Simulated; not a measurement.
C$_{2}$H$_{6}$OSi: single-point calculation

System: C$_{2}$H$_{6}$OSi.
Method: RKS BLYP-D4/def2-TZVPP.

The geometry comes from this level: PBE0-D4/def2-TZVP.

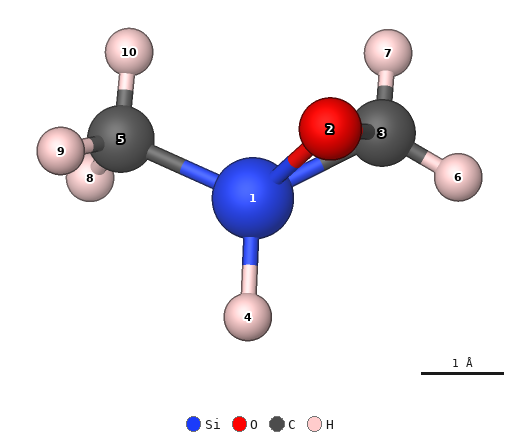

**Figure 1.** The structure (ball-and-stick view, seen at a tilt; atoms are numbered from 1 in the order of the input).

Key numbers:

```csv
quantity,value
outcome,converged
total energy,−12097.0739 eV
mean-field energy,−12096.6868 eV
dispersion energy,−0.3871 eV
SCF solution under orbital rotations,stable
hardware,"8 threads of Intel Xeon @ 2.50GHz, 31 GiB of memory available, shared host"
wall time,1.1 s (CPU time 6.5 s)
peak memory,0.51 GiB
```

Input file:
```yaml
crystal:
  periodic: [false, false, false]
  atoms:
    - {symbol: Si, position_ang: [-0.448081, 0.621918, 0.172992]}
    - {symbol: O, position_ang: [0.565133, 1.330838, 1.282711]}
    - {symbol: C, position_ang: [0.524499, -0.131928, 1.492845]}
    - {symbol: H, position_ang: [-1.894491, 0.878896, 0.368172]}
    - {symbol: C, position_ang: [0.061940, 0.634565, -1.606302]}
    - {symbol: H, position_ang: [0.092121, -0.406464, 2.453062]}
    - {symbol: H, position_ang: [1.484587, -0.608492, 1.301473]}
    - {symbol: H, position_ang: [-0.502253, -0.109503, -2.174689]}
    - {symbol: H, position_ang: [-0.132596, 1.613183, -2.053292]}
    - {symbol: H, position_ang: [1.126791, 0.415546, -1.701010]}
basis:
  gaussian: {orbitals: def2-TZVPP}
hamiltonian: {xc: {name: BLYP}, dispersion: d4}
```

Command:
```bash
dft run in.yaml --threads 8 --pin off --events-out ev --progress --plain --max-ram 19148MiB
```

Log:
```
Functional definition: BLYP
  name "BLYP"
  cite "Becke, Phys. Rev. A 38, 3098 (1988) doi:10.1103/PhysRevA.38.3098"
  cite "Lee, Yang & Parr, Phys. Rev. B 37, 785 (1988) doi:10.1103/PhysRevB.37.785"
  parameter beta = 0.0042
  parameter a = 0.04918
  parameter b = 0.132
  parameter c = 0.2533
  parameter d = 0.349
  exchange = b88_x(beta = beta)
  correlation = lyp_c(a = a, b = b, c = c, d = d)
1153 factors; their error is unknown
mean field evaluation 1: about -12079.4461 eV, gradient 9.0e1 eV
mean field evaluation 2: about -12018.9269 eV, gradient 1.8e2 eV
mean field evaluation 4: about -12096.1730 eV, gradient 1.7e1 eV
mean field evaluation 8: about -12096.7216 eV, gradient 1.1e-1 eV
mean field evaluation 16: about -12096.6864 eV, gradient 5.4e-4 eV
mean field -12096.68644170 eV, -444.5450273040 hartree, gradient 4.7e-5 eV, S^2 0.000000; 0 other end points of the search recorded, 0 dependent functions left out
reference -12096.68680956 eV, -444.5450408227 hartree; 20, 20 occupied and 199, 199 virtual orbitals, 1153 factors
Total energy: -12097.07393806 eV, -444.5592675324 hartree
```
